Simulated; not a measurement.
# C₃H₄FN: inputs that go wrong

3 inputs were typed for C₃H₄FN. Each is run as it stands; the log then has to tell whether the result can be used.

The runs use an electronic-structure code, Gaussian basis; the settings change from run to run.

### 1 The relaxed structure

The structure was relaxed beforehand with PBE0-D4 in a triple-zeta def2 set.

SMILES `N=C=CCF`, 9 atoms, charge 0, spin multiplicity 1.

Atoms are counted from 1 here; the program's logs count them from 0.

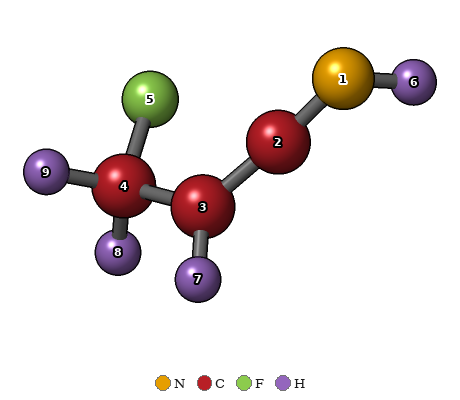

The geometry (nitrogen amber, carbon red, fluorine green, hydrogen purple); atoms are numbered from 1 in the order of the file.

Coordinates:

```tsv
atom	x (Å)	y (Å)	z (Å)
N1	0.44567	2.09812	-0.86440
C2	0.48630	0.92560	-0.54022
C3	0.58930	-0.29778	-0.09315
C4	-0.46477	-0.96178	0.73323
F5	-1.60690	-0.19425	0.78218
H6	0.01285	2.29855	-1.76418
H7	1.47904	-0.86427	-0.34412
H8	-0.72920	-1.93698	0.30942
H9	-0.12388	-1.11362	1.76413
```

### 2 Attempt 1

File in.yaml:

```yaml
crystal:
  periodic: [false, false, false]
  atoms:
    - {symbol: N, position_ang: [0.445670, 2.098117, -0.864396]}
    - {symbol: C, position_ang: [0.486303, 0.925603, -0.540221]}
    - {symbol: C, position_ang: [0.589305, -0.297776, -0.093149]}
    - {symbol: C, position_ang: [-0.464773, -0.961781, 0.733231]}
    - {symbol: F, position_ang: [-1.606904, -0.194251, 0.782178]}
    - {symbol: H, position_ang: [0.012851, 2.298554, -1.764178]}
    - {symbol: H, position_ang: [1.479035, -0.864272, -0.344117]}
    - {symbol: H, position_ang: [-0.729204, -1.936976, 0.309423]}
    - {symbol: H, position_ang: [-0.123883, -1.113619, 1.764130]}
basis:
  gaussian: {orbitals: def2-TZVPP, final_grid: {core_spheres: 20, valence_spheres: 16, degree: 47}, nuclear_model: gaussian}
magnetization: {spin_polarized: true, initial_magnetization: 0}
hamiltonian: {xc: {name: CCSD(T)}}
output: {forces: true}
```

Run with:

```bash
$ dft run in.yaml --threads 2 --pin off --events-out ev --progress --plain --max-ram 4352MiB
```

Output:

```text
Error: YAML parse error: error: line 16 column 19: hamiltonian.xc: no functional is named "CCSD(T)"; the names, which are not case-sensitive, are SVWN5, SPW92, PBE, PBE0, PBEsol, revPBE, revPBE0, RPBE, rPW86-PBE, HSE06, wPBEh, LC-wPBE, HISS, HF, BLYP, B3LYP, B3LYP5, BHLYP, CAM-B3LYP, r2SCAN, r2SCANh, r2SCAN0, r2SCAN50, B97, wB97, wB97X, wB97X-V, B97M-V, wB97M-V, B2PLYP, B2GP-PLYP, PBE0-DH, PBE-QIDH
  --> <input>:16:19
   |
14 |   gaussian: {orbitals: def2-TZVPP, final_grid: {core_spheres: 20, valence_spheres: …
15 | magnetization: {spin_polarized: true, initial_magnetization: 0}
16 | hamiltonian: {xc: {name: CCSD(T)}}
   |                   ^ hamiltonian.xc: no functional is named "CCSD(T)"; the names, which are not case-sensitive, are SVWN5, SPW92, PBE, PBE0, PBEsol, revPBE, revPBE0, RPBE, rPW86-PBE, HSE06, wPBEh, LC-wPBE, HISS, HF, BLYP, B3LYP, B3LYP5, BHLYP, CAM-B3LYP, r2SCAN, r2SCANh, r2SCAN0, r2SCAN50, B97, wB97, wB97X, wB97X-V, B97M-V, wB97M-V, B2PLYP, B2GP-PLYP, PBE0-DH, PBE-QIDH
17 | output: {forces: true}
   |
```

It took 0.05 s on 2 threads of Arm Neoverse V2, shared host.

Diagnosis: The program refused the input. The method's name isn't one that the program takes here. To mend it, set xc to hf, put the coupled-cluster method under correlation, and drop any dispersion key.

### 3 Attempt 2

File in.yaml:

```yaml
crystal:
  periodic: [false, false, false]
  atoms:
    - {symbol: N, position_ang: [0.445670, 2.098117, -0.864396]}
    - {symbol: C, position_ang: [0.486303, 0.925603, -0.540221]}
    - {symbol: Xx, position_ang: [0.589305, -0.297776, -0.093149]}
    - {symbol: C, position_ang: [-0.464773, -0.961781, 0.733231]}
    - {symbol: F, position_ang: [-1.606904, -0.194251, 0.782178]}
    - {symbol: H, position_ang: [0.012851, 2.298554, -1.764178]}
    - {symbol: H, position_ang: [1.479035, -0.864272, -0.344117]}
    - {symbol: H, position_ang: [-0.729204, -1.936976, 0.309423]}
    - {symbol: H, position_ang: [-0.123883, -1.113619, 1.764130]}
basis:
  gaussian: {orbitals: cc-pVDZ}
total_charge: 1
magnetization: {spin_polarized: true, initial_magnetization: 1}
hamiltonian: {xc: {name: B3LYP}, dispersion: d4}
accuracy: high
output: {forces: true}
```

The command is unchanged.

Output:

```text
Error: YAML parse error: error: line 6 column 16: `Xx` is not an element symbol (H … Og, case-exact)
 --> <input>:6:16
  |
4 |     - {symbol: N, position_ang: [0.445670, 2.098117, -0.864396]}
5 |     - {symbol: C, position_ang: [0.486303, 0.925603, -0.540221]}
6 |     - {symbol: Xx, position_ang: [0.589305, -0.297776, -0.093149]}
  |                ^ `Xx` is not an element symbol (H … Og, case-exact)
7 |     - {symbol: C, position_ang: [-0.464773, -0.961781, 0.733231]}
8 |     - {symbol: F, position_ang: [-1.606904, -0.194251, 0.782178]}
  |
```

Wall time 0.05 s (2 threads of Arm Neoverse V2, shared host).

What is wrong: The program refused the input. An element symbol is wrong. It also asks for charge 1 and multiplicity 2, another species or state than the molecule above. To mend it, correct the symbol, and set charge and spin to those of the species named.

### 4 Attempt 3

File in.yaml:

```yaml
crystal:
  periodic: [false, false, false]
  atoms:
    - {symbol: N, position_ang: [0.530511, 2.004743, -0.743552]}
    - {symbol: C, position_ang: [0.603516, 0.866801, -0.443081]}
    - {symbol: C, position_ang: [0.680868, -0.299963, -0.009113]}
    - {symbol: C, position_ang: [-0.333088, -0.850436, 0.768975]}
    - {symbol: F, position_ang: [-1.646446, -0.274833, 0.901307]}
    - {symbol: H, position_ang: [0.054071, 2.255444, -1.545049]}
    - {symbol: H, position_ang: [1.458580, -0.896389, -0.375348]}
    - {symbol: H, position_ang: [-0.690879, -1.908354, 0.253281]}
    - {symbol: H, position_ang: [-0.205088, -1.076509, 1.790194]}
basis:
  gaussian: {orbitals: cc-pVTZ-DK}
total_charge: 1
magnetization: {spin_polarized: true, initial_magnetization: 1}
hamiltonian: {xc: {name: HF}}
relax: {f_tol: 0.001, max_steps: 1}
output: {forces: true}
```

The command is unchanged.

Output:

```text
Functional definition: HF
  name "HF"
  cite "Fock, Z. Phys. 61, 126 (1930) doi:10.1007/BF01340294"
  parent pbe
  exchange = exact_x
  correlation = 0
1303 factors; their error is unknown
mean field evaluation 1: about -7332.9434 eV, gradient 3.4e1 eV
mean field evaluation 2: about -7336.3472 eV, gradient 2.2e1 eV
mean field evaluation 4: about -7337.8472 eV, gradient 2.0e0 eV
mean field evaluation 8: about -7337.9395 eV, gradient 3.8e-1 eV
mean field evaluation 16: about -7338.0241 eV, gradient 3.2e-3 eV
mean field evaluation 32: about -7330.3604 eV, gradient 1.5e1 eV
mean field evaluation 64: about -7336.3485 eV, gradient 2.2e1 eV
mean field -7338.02414284 eV, -269.6674133579 hartree, gradient 3.9e-5 eV, S^2 0.857471; 0 other end points of the search recorded, 0 dependent functions left out
the calculation of the forces begins
reference -7338.02414284 eV, -269.6674133579 hartree; 19, 18 occupied and 187, 188 virtual orbitals, 1303 factors
relax step   1: F+E_penalty+E_count = -7338.02414284 eV  Δ(F+E_penalty+E_count) = +0.000e0 eV  max|allowed force component| = 9.584e0 eV/Å  Δτ_max = 0.0000 Å  (136 SCF iters, accepted)
Error: geometry relaxation did not converge after 1 steps: max|allowed force component| = 9.58e0 eV/Å (threshold 1.0e-3). Raise `relax.max_steps` over both its present limit and 1, loosen `relax.f_tol`, or start from a geometry closer to equilibrium. Where this run's directory can be resumed (`checkpoint.write`), a resume goes on for up to `relax.max_steps` more
```

Run time: 8.5 s. Hardware: 2 threads of Arm Neoverse V2, shared host; peak memory 0.67 GiB.

What is wrong: It stopped unconverged. The relaxation is allowed too few steps for its threshold. The start was also shaken off the relaxed geometry, so there is far to go. It also asks for charge 1 and multiplicity 2, another species or state than the molecule above. Its coordinates are also moved off the relaxed structure. Fix: raise relax.max_steps, and set charge and spin to those of the species named.

### 5 Summary

```tsv
attempt	level	ended	cause	time
1	CCSD(T)/def2-TZVPP	refused	the method's name isn't one that the program takes here	0.05 s
2	B3LYP/cc-pVDZ	refused	an element symbol is wrong	0.05 s
3	HF/cc-pVTZ-DK	not converged	the relaxation is allowed too few steps for its threshold	8.5 s
```

In words: 2 refused, 1 not converged. A refusal costs next to no computing time.
